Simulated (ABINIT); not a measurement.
## MgSi: band-structure run (part 1 of 3)

System: MgSi (4 atoms in the cell).
Method: Kohn-Sham DFT of a periodic cell, TB-mBJ, HGH LDA, no spin polarisation (ABINIT 10.8.3).

The structure derives from a Materials Project entry.

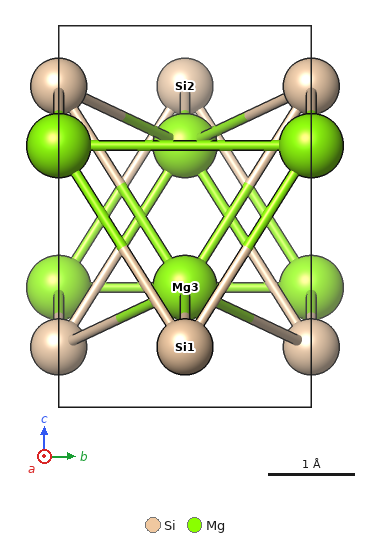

**Figure 1.** The input geometry (ball-and-stick view of the cell 2 times as large as that of the calculation, set on its symmetry axes, along the a axis; atoms are numbered from 1 in the order of the input). An atom can appear more than once, as a periodic image.

**The input**
```
# Datasets: ground state, then fixed potential
ndtset 2

# Pseudopotentials
pp_dirpath "./"
pseudos "Si.hgh, Mg.hgh"

# Structure
acell 3*1.0 Angstrom
rprim
     5.3304010000    -1.4828100000     0.0000000000
     5.3304010000     1.4828100000     0.0000000000
    -1.6527050000     0.0000000000     4.4806280000
ntypat 2
znucl 14 12
natom 4
typat 1 1 2 2
xred
     0.3475170000     0.3475170000     0.1583690000
     0.6524830000     0.6524830000     0.8416310000
     0.1057930000     0.1057930000     0.3140480000
     0.8942070000     0.8942070000     0.6859520000
chkprim 0
chksymtnons 0
tolsym 1.0e-6

# Plane-wave basis
ecut 22.0

# Exchange and correlation
ixc -208012
usekden 1

# Bands and occupations
occopt 3
tsmear 0.05 eV

# SCF cycle
nstep 100
diemix 0.3
optforces 0
optstress 0

# Output
iomode 3
prtwf 0
prteig 0
prtebands 0
enunit 1
prtden1 1
prtkden1 1
prtvha1 1
prtvclmb1 1
prtpot1 1
prtelf1 1

# Dataset 1
kptopt1 1
ngkpt1 6 6 4
nshiftk1 1
shiftk1 0.0 0.0 0.0
nband1 10
tolvrs1 1.0e-9

# Dataset 2: bands along X-G-Y
iscf2 -2
getden2 1
getkden2 1
nband2 16
nbdbuf2 4
tolwfr2 1.0e-11
kptopt2 -2
ndivsm2 8
prteig2 1
prtvol2 -3
kptbounds2
     0.0000000000     0.5000000000     0.0000000000
     0.0000000000     0.0000000000     0.0000000000
     0.0000000000     0.0000000000    -0.5000000000
```

Command:
```bash
mpirun --bind-to none -np 4 abinit run.abi > log 2>&1
```

**Log**
```
.Version 10.8.3 of ABINIT
 DATASET    1 : space group C2/m (# 12); Bravais mC (1-face-center monocl.)
================================================================================
 Values of the parameters that define the memory need for DATASET  1.
     intxc =       0    ionmov =       0      iscf =       7    lmnmax =       3
     lnmax =       3     mgfft =      48  mpssoang =       2    mqgrid =    3001
     natom =       4  nloc_mem =       1    nspden =       1   nspinor =       1
    nsppol =       1      nsym =       4    n1xccc =       0    ntypat =       2
    occopt =       3   xclevel =       2
       mpw =        2373          nfft =       92160          nkpt =          47
================================================================================
================================================================================

 DATASET    2 : space group C2/m (# 12); Bravais mC (1-face-center monocl.)
================================================================================
 Values of the parameters that define the memory need for DATASET  2.
     intxc =       0    ionmov =       0      iscf =      -2    lmnmax =       3
     lnmax =       3     mgfft =      48  mpssoang =       2    mqgrid =    3001
     natom =       4  nloc_mem =       1    nspden =       1   nspinor =       1
    nsppol =       1      nsym =       4    n1xccc =       0    ntypat =       2
    occopt =       3   xclevel =       2
       mpw =        2368          nfft =       92160          nkpt =          22
================================================================================
================================================================================

--------------------------------------------------------------------------------
------------- Echo of variables that govern the present computation ------------
--------------------------------------------------------------------------------
 -outvars: echo values of preprocessed input variables --------
            acell      1.8897261259E+00  1.8897261259E+00  1.8897261259E+00 Bohr
              amu      2.80855000E+01  2.43050000E+01
          chkprim           0
      chksymtnons           0
           diemix      3.00000000E-01
             ecut      2.20000000E+01 Hartree
           enunit           1
           getden1          0
           getden2          1
          getkden1          0
          getkden2          1
             iscf1          7
             iscf2         -2
              ixc     -208012
           jdtset        1    2
           kptopt1          1
           kptopt2         -2
         kptrlatt        6    0    0      0    6    0      0    0    4
          kptrlen1     3.36252576E+01
          kptrlen2     3.00000000E+01
            natom           4
            nband1         10
            nband2         16
           nbdbuf1          0
           nbdbuf2          4
           ndtset           2
           ndivsm1          0
           ndivsm2          8
            ngfft          48      48      40
             nkpt1         47
             nkpt2         22
            nstep         100
             nsym           4
           ntypat           2
           occopt           3
        optforces           0
        optstress           0
        prtebands           0
           prteig1          0
           prteig2          1
           prtelf1          1
           prtelf2          0
          prtkden           1
           prtpot1          1
           prtpot2          0
         prtvclmb1          1
         prtvclmb2          0
           prtvha1          1
           prtvha2          0
           prtvol1          0
           prtvol2         -3
            prtwf           0
            rprim      5.3304010000E+00 -1.4828100000E+00  0.0000000000E+00
                       5.3304010000E+00  1.4828100000E+00  0.0000000000E+00
                      -1.6527050000E+00  0.0000000000E+00  4.4806280000E+00
           shiftk1     0.00000000E+00  0.00000000E+00  0.00000000E+00
           shiftk2     5.00000000E-01  5.00000000E-01  5.00000000E-01
          spgroup          12
           tolsym      1.00000000E-06
           tolvrs1     1.00000000E-09
           tolvrs2     0.00000000E+00
           tolwfr1     0.00000000E+00
           tolwfr2     1.00000000E-11
           tsmear      1.83746611E-03 Hartree
            typat      1  1  2  2
          usekden           1
           xangst      3.4430726905E+00 -2.4713871701E-17  7.0959257573E-01
                       5.5650243095E+00  1.2778290530E-17  3.7710354243E+00
                       6.0880952615E-01  1.0947607540E-17  1.4071322621E+00
                       8.3992874739E+00  6.8380987325E-17  3.0734957379E+00
            xcart      6.5064644166E+00 -4.6702449026E-17  1.3409356291E+00
                       1.0516371829E+01  2.4147469460E-17  7.1262241630E+00
                       1.1504832673E+00  2.0687979985E-17  2.6590945984E+00
                       1.5872352978E+01  1.2922133826E-16  5.8080651937E+00
             xred      3.4751700000E-01  3.4751700000E-01  1.5836900000E-01
                       6.5248300000E-01  6.5248300000E-01  8.4163100000E-01
                       1.0579300000E-01  1.0579300000E-01  3.1404800000E-01
                       8.9420700000E-01  8.9420700000E-01  6.8595200000E-01
            znucl       14.00000   12.00000

================================================================================

 chkinp: Checking input parameters for consistency, jdtset=   1.

 chkinp: Checking input parameters for consistency, jdtset=   2.

================================================================================
== DATASET  1 ==================================================================

--- !DatasetInfo
iteration_state: {dtset: 1, }
dimensions: {natom: 4, nkpt: 47, mband: 10, nsppol: 1, nspinor: 1, nspden: 1, mpw: 2373, }
cutoff_energies: {ecut:  22.0, pawecutdg:  -1.0, }
electrons: {nelect:   1.20000000E+01, charge:   0.00000000E+00, occopt:   3.00000000E+00, tsmear:   1.83746611E-03, }
meta: {optdriver: 0, ionmov: 0, optcell: 0, iscf: 7, paral_kgb: 0, }
...

 Real(R)+Recip(G) space primitive vectors, cartesian coordinates (Bohr,Bohr^-1):
 R(1)= 10.0729980 -2.8021048  0.0000000  G(1)=  0.0496377 -0.1784373  0.0183091
 R(2)= 10.0729980  2.8021048  0.0000000  G(2)=  0.0496377  0.1784373  0.0183091
 R(3)= -3.1231598  0.0000000  8.4671598  G(3)=  0.0000000  0.0000000  0.1181034
 Unit cell volume ucvol=  4.7798126E+02 bohr^3
 Angles (23,13,12)=  1.09475553E+02  1.09475553E+02  3.10909882E+01 degrees

 getcut: wavevector=  0.0000  0.0000  0.0000  ngfft=  48  48  40
         ecut(hartree)=     22.000   => boxcut(ratio)=   2.09934

--- Pseudopotential description ------------------------------------------------
- pspini: atom type   1  psp file is ./Si.hgh
    3    1    1    0      2001   0.00000      pspcod,pspxc,lmax,lloc,mmax,r2well

 pspatm : COMMENT -
  the projectors are not normalized,
  so that the KB energies are not consistent with
  definition in PRB44, 8503 (1991).
  However, this does not influence the results obtained hereafter.

- pspini: atom type   2  psp file is ./Mg.hgh
    3    1    1    0      2001   0.00000      pspcod,pspxc,lmax,lloc,mmax,r2well

 pspatm : COMMENT -
  the projectors are not normalized,
  so that the KB energies are not consistent with
  definition in PRB44, 8503 (1991).
  However, this does not influence the results obtained hereafter.

  -2.91126020E+02                                ecore*ucvol(ha*bohr**3)
--------------------------------------------------------------------------------

================================================================================

--- !BeginCycle
iteration_state: {dtset: 1, }
solver: {iscf: 7, nstep: 100, nline: 4, wfoptalg: 0, }
tolerances: {tolvrs: 1.00E-09, }
...

     iter   Etot(hartree)      deltaE(h)  residm     vres2
 ETOT  1  -6.8870826628402    -6.887E+00 2.417E-02 3.259E+02
 ETOT  2  -6.9120191128063    -2.494E-02 5.761E-03 1.936E+02
 ETOT  3  -6.9285293264801    -1.651E-02 4.167E-04 1.574E+01
 ETOT  4  -6.9266641981871     1.865E-03 3.301E-04 6.806E+00
 ETOT  5  -6.9225772111054     4.087E-03 1.429E-04 8.481E-01
 ETOT  6  -6.9225250332597     5.218E-05 1.030E-04 6.099E-01
 ETOT  7  -6.9218898768102     6.352E-04 7.841E-05 4.450E-02
 ETOT  8  -6.9217354023877     1.545E-04 3.738E-05 5.851E-03
 ETOT  9  -6.9216349613566     1.004E-04 3.476E-05 9.384E-04
 ETOT 10  -6.9216256156730     9.346E-06 1.252E-05 7.012E-05
 ETOT 11  -6.9216221306867     3.485E-06 1.422E-05 2.333E-06
 ETOT 12  -6.9216241349240    -2.004E-06 5.449E-05 2.426E-06
 ETOT 13  -6.9216242038634    -6.894E-08 3.426E-05 1.524E-08
 ETOT 14  -6.9216242644692    -6.061E-08 2.158E-04 4.378E-09
 ETOT 15  -6.9216241393423     1.251E-07 6.174E-05 4.988E-11

 At SCF step   15       vres2   =  4.99E-11 < tolvrs=  1.00E-09 =>converged.

Result for kinetic energy density :

--------------------------------------------------------------------------------
 Total kinetic energy density [Ha/Bohr^3]
)     Maximum=    5.8982E-02  at reduced coord.    0.6250    0.6667    0.7750
)     Minimum=    1.0252E-03  at reduced coord.    0.1042    0.1042    0.3000
   Integrated=    3.9423E+00
--------------------------------------------------------------------------------

 Compute gradient of the electron density
 Electron Localization Function (ELF) [min:0;max:1]
)     Maximum=    9.1651E-01  at reduced coord.    0.6458    0.6667    0.6250
)     Minimum=    0.0000E+00  at reduced coord.    0.3542    0.3333    0.1500
   Integrated=    2.1770E+02

--------------------------------------------------------------------------------
 End of ELF section

--- !ResultsGS
iteration_state: {dtset: 1, }
comment   : Summary of ground state results
lattice_vectors:
- [ 10.0729980,  -2.8021048,   0.0000000, ]
- [ 10.0729980,   2.8021048,   0.0000000, ]
- [ -3.1231598,   0.0000000,   8.4671598, ]
lattice_lengths: [  10.45548,   10.45548,    9.02479, ]
lattice_angles: [109.476, 109.476,  31.091, ] # degrees, (23, 13, 12)
lattice_volume:   4.7798126E+02
convergence: {deltae:  1.251E-07, res2:  4.988E-11, residm:  6.174E-05, diffor:  0.000E+00, }
etotal    :  -6.92162414E+00
entropy   :   0.00000000E+00
fermie    :   2.91836238E-01
cartesian_stress_tensor: null
pressure_GPa: null
xred      :
- [  3.4752E-01,   3.4752E-01,   1.5837E-01, Si]
- [  6.5248E-01,   6.5248E-01,   8.4163E-01, Si]
- [  1.0579E-01,   1.0579E-01,   3.1405E-01, Mg]
- [  8.9421E-01,   8.9421E-01,   6.8595E-01, Mg]
cartesian_forces: null
force_length_stats: {min: null, max: null, mean: null, }
...

 Integrated electronic density in atomic spheres:
 ------------------------------------------------
 Atom  Sphere_radius  Integrated_density
    1        2.00000          1.67011516
    2        2.00000          1.67011516
    3        2.00000          0.30700422
    4        2.00000          0.30700422
================================================================================

 ----iterations are completed or convergence reached----

 Mean square residual over all n,k,spin=   14.102E-08; max=  61.740E-06
 reduced coordinates (array xred) for    4 atoms
       0.347517000000      0.347517000000      0.158369000000
       0.652483000000      0.652483000000      0.841631000000
       0.105793000000      0.105793000000      0.314048000000
       0.894207000000      0.894207000000      0.685952000000
 rms dE/dt=  0.0000E+00; max dE/dt=  0.0000E+00; dE/dt below (all hartree)
    1       0.000000000000      0.000000000000      0.000000000000
    2       0.000000000000      0.000000000000      0.000000000000
    3       0.000000000000      0.000000000000      0.000000000000
    4       0.000000000000      0.000000000000      0.000000000000

 cartesian coordinates (angstrom) at end:
    1      3.44307269048900    -0.00000000000000     0.70959257573200
    2      5.56502430951100     0.00000000000000     3.77103542426800
    3      0.60880952614600     0.00000000000000     1.40713226214400
    4      8.39928747385400     0.00000000000000     3.07349573785600
 length scales=  1.889726125908  1.889726125908  1.889726125908 bohr
              =  1.000000000000  1.000000000000  1.000000000000 angstroms
 Fermi (or HOMO) energy (eV) =   7.94127   Average Vxc (eV)=  -8.68126
 Eigenvalues (   eV  ) for nkpt=  47  k points:
 kpt#   1, nband= 10, wtk=  0.00694, kpt=  0.0000  0.0000  0.0000 (reduced coord)
  -3.54329    1.29902    2.84621    4.50942    5.01412    7.36005    7.74660   11.60323
  13.74391   13.88633
 prteigrs : prtvol=0 or 1, do not print more k-points.

--- !EnergyTerms
iteration_state     : {dtset: 1, }
comment             : Components of total free energy in Hartree
kinetic             :  3.94228656732543E+00
hartree             :  7.78865999317949E-01
xc                  : -5.37392756298145E-01
Ewald energy        : -1.08718840545444E+01
psp_core            : -6.09074124617514E-01
local_psp           : -1.36153743632329E+00
non_local_psp       :  1.73772970336333E+00
internal            : -6.92100610177664E+00
'-kT*entropy'       : -6.18037565681764E-04
total_energy        : -6.92162413934232E+00
total_energy_eV     : -1.88346987905150E+02
band_energy         :  1.49198954856229E+00
...

================================================================================
== DATASET  2 ==================================================================

--- !DatasetInfo
iteration_state: {dtset: 2, }
dimensions: {natom: 4, nkpt: 22, mband: 16, nsppol: 1, nspinor: 1, nspden: 1, mpw: 2368, }
cutoff_energies: {ecut:  22.0, pawecutdg:  -1.0, }
electrons: {nelect:   1.20000000E+01, charge:   0.00000000E+00, occopt:   3.00000000E+00, tsmear:   1.83746611E-03, }
meta: {optdriver: 0, ionmov: 0, optcell: 0, iscf: -2, paral_kgb: 0, }
...

 mkfilename : getden/=0, take file _DEN from output of DATASET   1.

 mkfilename : getkden/=0, take file _KDEN from output of DATASET   1.

 Real(R)+Recip(G) space primitive vectors, cartesian coordinates (Bohr,Bohr^-1):
 R(1)= 10.0729980 -2.8021048  0.0000000  G(1)=  0.0496377 -0.1784373  0.0183091
 R(2)= 10.0729980  2.8021048  0.0000000  G(2)=  0.0496377  0.1784373  0.0183091
 R(3)= -3.1231598  0.0000000  8.4671598  G(3)=  0.0000000  0.0000000  0.1181034
 Unit cell volume ucvol=  4.7798126E+02 bohr^3
 Angles (23,13,12)=  1.09475553E+02  1.09475553E+02  3.10909882E+01 degrees

 getcut: wavevector=  0.0000  0.0000  0.0000  ngfft=  48  48  40
         ecut(hartree)=     22.000   => boxcut(ratio)=   2.09934
--------------------------------------------------------------------------------
```

Cost: the TB-mBJ band structure behind this (4 atoms in its input) took 64 s of wall time on 4 MPI ranks of Intel Xeon Platinum 8488C (Sapphire Rapids). The host was shared with other jobs.
